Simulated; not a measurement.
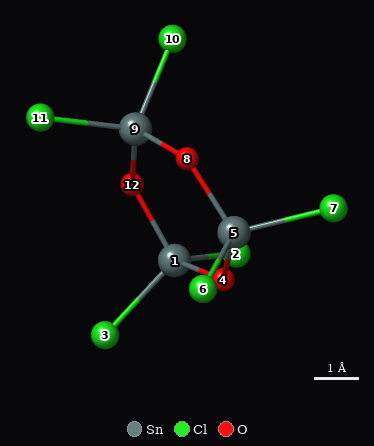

*The input geometry (ball-and-stick view, seen at a tilt; atoms are numbered from 1 in the order of the input). Sticks mark near contacts.*

Bond lengths as drawn: Cl–Sn 2.34 Å and O–Sn 1.99 Å.

# Single-point calculation, with input and output: Sn3Cl6O3

The run: single-point calculation of Sn3Cl6O3 (cyclo-(Cl2SnO)3). Method and program: RKS wB97X-V/STO-3G.

The geometry comes from this level: PBE-D4/def2-SVP.

The input:
```yaml
crystal:
  periodic: [false, false, false]
  atoms:
    - {symbol: Sn, position_ang: [-0.610162, -0.614887, -1.876683]}
    - {symbol: Cl, position_ang: [-2.066885, -2.403960, -2.253257]}
    - {symbol: Cl, position_ang: [0.042633, 0.358835, -3.898643]}
    - {symbol: O, position_ang: [-1.556088, 0.757296, -0.789620]}
    - {symbol: Sn, position_ang: [-1.085628, 1.431292, 1.022510]}
    - {symbol: Cl, position_ang: [-0.735282, 3.738337, 0.889499]}
    - {symbol: Cl, position_ang: [-2.847270, 0.946182, 2.480484]}
    - {symbol: O, position_ang: [0.571130, 0.578195, 1.720289]}
    - {symbol: Sn, position_ang: [1.701598, -0.809001, 0.850087]}
    - {symbol: Cl, position_ang: [1.705693, -2.721119, 2.194881]}
    - {symbol: Cl, position_ang: [3.866980, 0.037779, 0.611959]}
    - {symbol: O, position_ang: [1.013292, -1.298938, -0.951506]}
basis:
  gaussian: {orbitals: STO-3G}
hamiltonian: {xc: {name: wB97X-V}}
accuracy: high
scf: {omitted_lower_state_checks: [starts]}
```

Command:
```bash
dft run in.yaml --threads 4 --pin off --events-out ev --progress --plain --max-ram 6963MiB
```

Log:
```
Functional definition: wB97X-V
  name "wB97X-V"
  cite "Mardirossian & Head-Gordon, Phys. Chem. Chem. Phys. 16, 9904 (2014) doi:10.1039/C3CP54374A"
  cite "Becke, J. Chem. Phys. 107, 8554 (1997) doi:10.1063/1.475007"
  cite "Vydrov & Van Voorhis, J. Chem. Phys. 133, 244103 (2010) doi:10.1063/1.3521275"
  parameter omega = 0.3/bohr
  parameter cx = 0.167
  parameter cx1 = 0.603
  parameter cx2 = 1.194
  parameter css0 = 0.556
  parameter css1 = -0.257
  parameter cos0 = 1.219
  parameter cos1 = -1.850
  parameter b = 6.0
  parameter c = 0.01
  exchange = spin_sum(e_x_unif_sr(omega)*poly(b97_u_x, 1 - cx, cx1, cx2)) + cx*exact_x_sr(omega) + exact_x_lr(omega)
  correlation = spin_sum(e_c_pw_same_spin*poly(b97_u_same, css0, css1))
      + integral(e_c_pw_opposite_spin*poly(b97_u_opposite, cos0, cos1)) + vv10(b, c)
these checks for a lower state are left out or cut short: starts
3173 factors; integrals over basis functions are off by at most 4.3e-8 eV
545 factors; integrals over basis functions are off by at most 8.7e-10 eV
mean field evaluation 1: about -567321.6749 eV, gradient 4.2e1 eV
mean field evaluation 2: about -567328.7245 eV, gradient 2.6e1 eV
mean field evaluation 4: about -567330.9864 eV, gradient 6.6e-1 eV
mean field evaluation 8: about -567330.8445 eV, gradient 4.1e-2 eV
mean field evaluation 16: about -567330.8445 eV, gradient 2.4e-5 eV
mean field -567330.84451913 eV, -20849.0239854198 hartree, gradient 2.5e-8 eV, S^2 0.000000; 0 other end points of the search recorded, 0 dependent functions left out
reference -567330.84451897 eV, -20849.0239854139 hartree; 138, 138 occupied and 12, 12 virtual orbitals, 3173 factors
Total energy: -567330.84451897 eV, -20849.0239854139 hartree
Checks for a lower state left out: starts
```

Summary:

```json
{"quantity": "outcome", "value": "converged"}
{"quantity": "total energy", "value": "−567330.8445 eV"}
{"quantity": "SCF solution under orbital rotations", "value": "stable"}
{"quantity": "hardware", "value": "4 threads of Arm Neoverse V2, 23 GiB of memory available, shared host"}
{"quantity": "wall time", "value": "81 s (CPU time 5.3 min)"}
{"quantity": "peak memory", "value": "2.4 GiB"}
```
